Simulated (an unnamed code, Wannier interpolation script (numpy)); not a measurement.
# ZrH: cost and accuracy of the Hall conductivities, part 2 of 2

Cheaper and tighter settings are run for ZrH. Which results move, and what do they cost?

unnamed code; LDA, plane waves, spinors with spin–orbit coupling; Wannier interpolation.

So far, spin Hall conductivity: step 4 (Berry-phase sums) -83; step 7 (sums over the zone) -78.

## (8) Self-consistent run, the unnamed code

Level of this step: LDA plane-wave DFT on spinors with spin-orbit coupling, PAW potentials (unnamed code).

The chain is run anew with the self-consistent mesh, the Wannier mesh and the top of the frozen window raised together, so their effects aren't told apart.

Input file input.yaml:

```yaml
crystal:
  lattice:
    - [-1.643908, 1.643908, 2.504399]
    - [1.643908, -1.643908, 2.504399]
    - [1.643908, 1.643908, -2.504399]
  atoms:
    - { symbol: Zr, position: [0.0, 0.0, 0.0] }
    - { symbol: H, position: [0.75, 0.25, 0.5] }
kpoints:
  mp_grid: { grid: [11, 11, 11] }
  band_path:
    path:
      - [0.0, 0.0, 0.0]
      - [0.0, 0.0, 0.5]
      - [0.25, 0.25, 0.25]
      - [0.0, 0.5, 0.0]
      - [0.0, 0.0, 0.0]
      - [0.5, 0.5, -0.5]
    npoints: 15
scf:
  occupations: { method: fermi_dirac, width: 0.05 }
  n_extra_bands: 17
  max_iter: 120
hamiltonian:
  xc: lda
magnetization:
  noncollinear: true
  spin_orbit: true
output:
  write_bands: true
  eigenvalues: true
checkpoint:
  write: ck
```

Started as:

```
dft run input.yaml --threads 4 --pin off --max-ram 9216MiB --backend cpu --events-out ev --progress --plain --runs-dir out
```

Numbers of over 12 decimals in the logs are rounded to 6 here.

What it wrote:

```text
[...]
Crystal: 2 atoms, lattice volume = 27.072 Å³
Basis set: ecut = 420 eV, 549 PW (Γ)
Bands: 30, of which v1, the nominal top of the filled ones, is band 13 counted from 1 (12 counted from 0)
Symmetry: 8 space group operations + 8 with time reversal
[...]
k-points: 126 of 1331 (time reversal used)
Projection manifold: j_resolved (fully-relativistic pseudo-atomic orbitals)
[...]
k-point 0: bands = [... 9 lower, 4.0261, 11.9481, 11.9481, 12.5511, 12.5511, 12.6049, 12.6049, 14.0746, ... 13 higher]
  k-point 1: bands = [... 9 lower, 4.2787, 11.8382, 11.8432, 12.1575, 12.1584, 12.7069, 12.7092, 14.1401, ... 13 higher]
  k-point 2: bands = [... 9 lower, 4.9451, 10.7292, 10.7310, 12.7654, 12.7724, 13.1050, 13.1137, 13.5691, ... 13 higher]
  k-point 125: bands = [... 9 lower, 6.5999, 9.2482, 9.2485, 11.7622, 11.7796, 15.8683, 15.8868, 16.2829, ... 13 higher]
[key lines of the parts left out:]
SCF converged after 6 iterations
Magnetization: |M| = 0.0000 μB,  M = (+0.0000, +0.0000, +0.0000) μB
Free energy (F): -4094.646199 eV
Fermi energy:    11.788064 eV
```

Elapsed: 6.4 s, on 4 threads of Intel Xeon Platinum 8375C at 2.90GHz (Ice Lake), shared host; peak memory 0.59 GiB; 20 s of CPU time.

Read from the output:

| Property | Result |
| --- | --- |
| Fermi energy | 11.79 eV |

The run, held to time reversal, converged; its Fermi energy lies at 11.79 eV on this program's zero.

Against the run before, the free energy moves by 0.74 meV an atom.

## (9) The Wannier set

The Wannier step is made anew for this run.

Trial orbitals: Zr 5s, Zr 5p, Zr 4d and H 1s (20 spinor functions). The windows are counted from the Fermi energy of the run before: outer to 43.8 eV above it, frozen to 4.0 eV.

input.yaml, the sections that differ from step 8:

```yaml
kpoints:
  mp_grid: { grid: [11, 11, 11] }
checkpoint:
  read: ck
output:
  wannier:
    kmesh: [7, 7, 7]
    projections:
      - { species: Zr, l: s, shell: 5 }
      - { species: Zr, l: p, shell: 5 }
      - { species: Zr, l: d, shell: 4 }
      - { species: H, l: s, shell: 1 }
    seedname: w
    disentanglement: { window: [3.88, 55.59], frozen_window: [3.88, 15.79] }
# crystal, scf, hamiltonian, magnetization: as in step 8
```

What it wrote:

```text
[...]
Crystal: 2 atoms, lattice volume = 27.072 Å³
Basis set: ecut = 420 eV, 549 PW (Γ)
Bands: 30, of which v1, the nominal top of the filled ones, is band 13 counted from 1 (12 counted from 0)
Symmetry: 8 space group operations + 8 with time reversal
[...]
k-points: 126 of 1331 (time reversal used)
Projection manifold: j_resolved (fully-relativistic pseudo-atomic orbitals)
[...]
k-point 0: bands = [... 9 lower, 4.0261, 11.9482, 11.9482, 12.5512, 12.5512, 12.6050, 12.6050, 14.0747, ... 13 higher]
  k-point 1: bands = [... 9 lower, 4.2787, 11.8383, 11.8433, 12.1576, 12.1584, 12.7070, 12.7093, 14.1401, ... 13 higher]
  k-point 2: bands = [... 9 lower, 4.9451, 10.7292, 10.7310, 12.7654, 12.7725, 13.1050, 13.1137, 13.5691, ... 13 higher]
  k-point 125: bands = [... 9 lower, 6.5999, 9.2482, 9.2485, 11.7623, 11.7796, 15.8684, 15.8869, 16.2830, ... 13 higher]
[key lines of the parts left out:]
SCF converged after 2 iterations
Magnetization: |M| = 0.0000 μB,  M = (+0.0000, +0.0000, +0.0000) μB
Free energy (F): -4094.646199 eV
Fermi energy:    11.788100 eV
```

It took 25 s on 4 threads; peak memory 1.2 GiB.

The run wrote the overlaps, projections and energies for the next step.

## (10) Sums over the zone

The script again builds its own model from the overlaps and sums it.

Input file berry.in:

```
seed = w
model = projections
fermi_energy = 11.78806
temperature = 300
threads = 4
electrons = 5
meshes = 28 28 28  63 63 63  98 98 98
reduce_mesh = true
outer_window = 3.88 54.02
frozen_window = 3.88 15.79
subspace_iterations = 15
spread_steps = 150
start = atomic
l_leaves_out = 2  # p shells of the metals
broadening = 0.1
plane = -0.5 -0.0 -0.5  1 0 0  0 0 1
plane_points = 61
node_window = 0.2
node_mesh = 14
bands_file = bands.tsv
path = 0 0 0  0 -0 0.5  0.25 0.25 0.25  0 0.5 -0  0 0 0  0.5 0.5 -0.5
check_window = 1.5
```

Started as:

```
python berry.py berry.in
```

What it wrote:

```text
Wannier interpolation of Berry-phase quantities

 bands 66, functions 20, k-points 343 (7 7 7), neighbours 10
 states in the outer window: 46 to 56; frozen: 6 to 12
 subspace: Omega_I = 20.1272 A^2 after 15 iterations; least singular value of the projections 8.15e-02; spread descent 150 steps; share on the trial orbitals 0.9859
 total spread 25.5634 A^2
   n      centre (A)                     spread (A^2)
   1    0.2143    0.0373    0.8026     1.3387
   2    0.1956    0.0493    0.8017     1.3435
   3   -0.0115    0.2961   -0.7984     1.3521
   4   -0.0310    0.2947   -0.7944     1.3519
   5   -0.6338    0.3588    0.3238     1.3855
   6   -0.6367    0.4523    0.2727     1.3745
[...]
sums are averaged over 16 operations of the point group (8 with time reversal)
 Fermi level of the model for 5 electrons at 300 K: 11.7803 eV (-8 meV from the typed one)

 bands on the path within 1.5 eV of the Fermi level: miss against the run's own, r.m.s. 4.0 meV, largest 14 meV (610 levels)
 model ready after 115 s

 anomalous Hall conductivity at the Fermi level (S/cm)
   mesh            T = 0: yz          zx          xy    |  T: yz          zx          xy       seconds   points summed
   28   28   28          0.0         0.0         0.0  |         0.0         0.0         0.0      24.1     21952
   63   63   63          0.0         0.0         0.0  |         0.0         0.0         0.0      32.8     25725
   98   98   98          0.0         0.0         0.0  |         0.0         0.0         0.0      31.4     83692
 mesh 28 28 28: spin Hall z:xy x:yz y:zx     -63.1    -125.9    -111.6; orbital    3027.1    2189.8    2935.9; Nernst   0.000   0.000   0.000
 mesh 63 63 63: spin Hall z:xy x:yz y:zx     -64.4    -127.9    -117.6; orbital    3027.3    2191.1    2935.9; Nernst   0.000   0.000   0.000
 mesh 98 98 98: spin Hall z:xy x:yz y:zx     -64.4    -127.4    -116.7; orbital    3027.4    2191.1    2935.8; Nernst   0.000   0.000   0.000
 largest part removed by the averaging on the shifted mesh 28 28 28 (noise of model and mesh): ahc 2, shc 6, ohc 6

 at the Fermi level, T = 300 K: states below 5.000, density of states 1.537 /eV a cell
[...]
plasma energies xx yy zz (eV):    3.986    3.986    5.311
[...]
spin Hall conductivity ((hbar/e) S/cm); rows current, columns field
   x         0.0        0.0        0.0
             0.0        0.0     -127.4
             0.0      116.7        0.0
   y         0.0        0.0      127.4
             0.0        0.0        0.0
          -116.7        0.0        0.0
   z         0.0      -64.4        0.0
            64.4        0.0        0.0
             0.0        0.0        0.0
 orbital (atom-centred) Hall conductivity ((hbar/e) S/cm); rows current, columns field
   x         0.0        0.0        0.0
             0.0        0.0     2191.1
             0.0    -2935.8        0.0
   y         0.0        0.0    -2191.1
             0.0        0.0        0.0
          2935.8        0.0        0.0
   z         0.0     3027.4        0.0
         -3027.4        0.0        0.0
             0.0        0.0        0.0
 Berry curvature dipole D_ab:   0.0000  -0.0340   0.0000  -0.0340   0.0000   0.0000   0.0000   0.0000   0.0000

[...]
curvature map on 61 x 61 points: largest |Omega| x y z (A^2)        6.8        8.3        4.9

 touching points of neighbouring bands within 0.2 eV: 8 found (2 s; the search isn't exhaustive)
    k (fractional)              lower band  E-EF (eV)  Chern number
   0.0928   0.0421  -0.0802        3      -0.144 line or unresolved
  -0.0646   0.0171   0.0640        3       0.161 line or unresolved
   0.2983   0.3025  -0.3010        5       0.071 line or unresolved
  -0.4286  -0.4286   0.4286        5      -0.020 line or unresolved
   0.4286   0.4286  -0.4286        5      -0.020 line or unresolved
  -0.4235  -0.4253   0.4237        5      -0.030 line or unresolved
   0.4646   0.4546  -0.4650        5       0.048 line or unresolved
  -0.2857  -0.2857   0.2857        5       0.154 line or unresolved

 done after 208 s
```

Wall time 3.5 min (4 threads); peak memory 1.1 GiB.

The model follows the run's bands within 1.5 eV of the Fermi energy to 4.0 meV r.m.s. and 14 meV at worst, inside the 50 and 400 meV that were set as limits.

On the meshes from coarse to fine the spin Hall component z:xy at 300 K reads -63, -64 and -64 (hbar/e) S/cm. The last step changes it by under 1 %, so at the Fermi energy the sum has settled for this model.

## (11) The runs together

| run | spin Hall conductivity ((hbar/e) S/cm) | miss along the path near the Fermi energy, r.m.s. (eV) | core-minutes |
| --- | --- | --- | --- |
| 420 eV, SCF 7×7×7, Wannier 5×5×5 | -83 | 0.0234 | 3.8 |
| 420 eV, SCF 9×9×9, Wannier 6×6×6 | -78 | 0.00748 | 8.8 |
| 420 eV, SCF 11×11×11, Wannier 7×7×7 | -64 | 0.00402 | 16 |

The runs together, line z:xy. The spin Hall conductivity, z:xy by shift of the Fermi energy, zero at the neutral filling; values in (hbar/e) S/cm:

| shift of the Fermi energy (eV) | 420 eV, SCF 7×7×7, Wannier 5×5×5 | 420 eV, SCF 9×9×9, Wannier 6×6×6 | 420 eV, SCF 11×11×11, Wannier 7×7×7 |
| --- | --- | --- | --- |
| -1.4 | 82.5 | 81.5 | 63.4 |
| -1.2 | 84.8 | 89.4 | 74.1 |
| -1.0 | 88.3 | 74.3 | 77.6 |
| -0.8 | 122 | 155 | 128 |
| -0.6 | -57.9 | -49.2 | -46.8 |
| -0.4 | -148 | -131 | -139 |
| -0.2 | -145 | -130 | -120 |
| 0.0 | -83.3 | -77.5 | -64.4 |
| 0.2 | -80.6 | -85.1 | -69.4 |
| 0.4 | -205 | -218 | -222 |
| 0.6 | -507 | -480 | -502 |
| 0.8 | -596 | -610 | -617 |
| 1.0 | -457 | -499 | -483 |
| 1.2 | -359 | -394 | -355 |
| 1.4 | -189 | -189 | -201 |

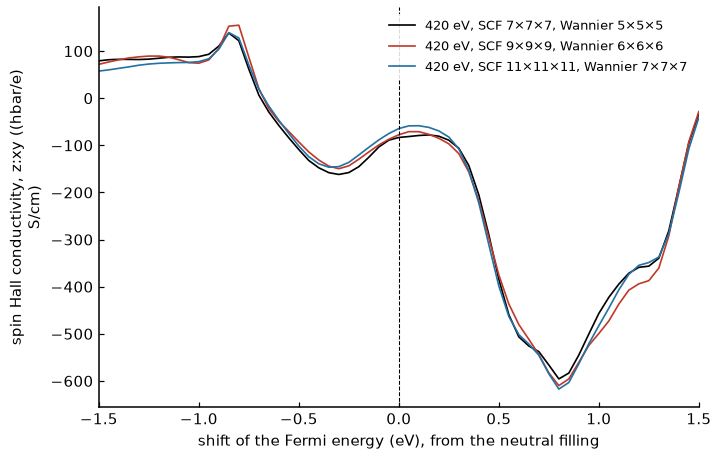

Spin Hall conductivity, z:xy, plotted against shift of the Fermi energy.

## (12) Outcome

* spin Hall conductivity z:xy, 420 eV, SCF 7×7×7, Wannier 5×5×5: -83 (hbar/e) S/cm
* spin Hall conductivity z:xy, 420 eV, SCF 9×9×9, Wannier 6×6×6: -78 (hbar/e) S/cm
* spin Hall conductivity z:xy, 420 eV, SCF 11×11×11, Wannier 7×7×7: -64 (hbar/e) S/cm

**Reading.** From the first to the last of the runs compared the spin Hall conductivity goes from -83 to -64 (hbar/e) S/cm, at 4.2 times the cost; the last two still differ by 14, so even the tightest is not shown to be converged. Only the intrinsic part is computed; wherever there are carriers, scattering adds side-jump and skew parts of either sign. The cell comes from a database of computed structures and need not be a phase that has been made.

[Logs and program files are shortened in this print: banners, set-up blocks, solver, clock and traceback lines can be left out without a mark of their own.]

[Logs are printed without paths, hosts, clocks, repeated set-up lines and the standing remarks that a program may print on its own settings, such as how far it seeks lower states.]

[Hosts, paths, dates, database ids (printed as entryN), source tags and the programs' standing remarks are cut or masked in the printed files.]

[Where a cell is said to come from a database of computed structures, the database is the Materials Project.]

[Lattice constants of own cells that a recipe calls measured were typed without a cited source.]
